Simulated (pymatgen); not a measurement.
# X-ray and neutron powder patterns of Ru₂P

Ru₂P (space group Pnma, No. 62), with a = 5.902 Å, b = 3.859 Å and c = 6.896 Å. The two patterns below are simulations from the same structure, for Cu Kα₁ radiation (1.5406 Å) and neutrons of 1.494 Å (without magnetic scattering). The axis d doesn’t depend on the wavelength, so lines of the same planes stand at the same place.

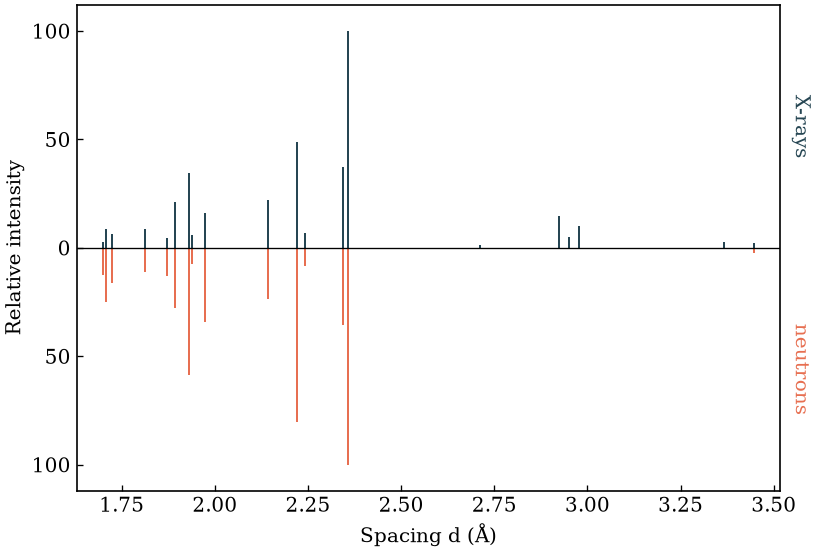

(112), at d = 2.357 Å, is the strongest line with both in the range shown. (211) goes from 49 % with X-rays to 80 % with neutrons. X-rays scatter from electrons, so Ru with 44 of them outweighs P with 15, and the atoms' scattering falls off towards small d. Neutrons scatter from nuclei, without such a fall-off, and with scattering lengths that have nothing to do with the number of electrons: 7.0 fm for Ru and 5.1 fm for P. The X-ray pattern was computed with B factors of 0.5 to 1.0 Å², the neutron pattern with B factors of 1.1 to 1.7 Å². Both patterns are scaled to their strongest line in the range shown; lines under about 2 % are missing.

What the underlying runs cost (pymatgen, PRu2), all on 1 thread of Arm Neoverse V2, shared host:

| run | wall time |
| --- | --- |
| X-ray powder pattern | 1.3 s |
| neutron powder pattern | 1.3 s |
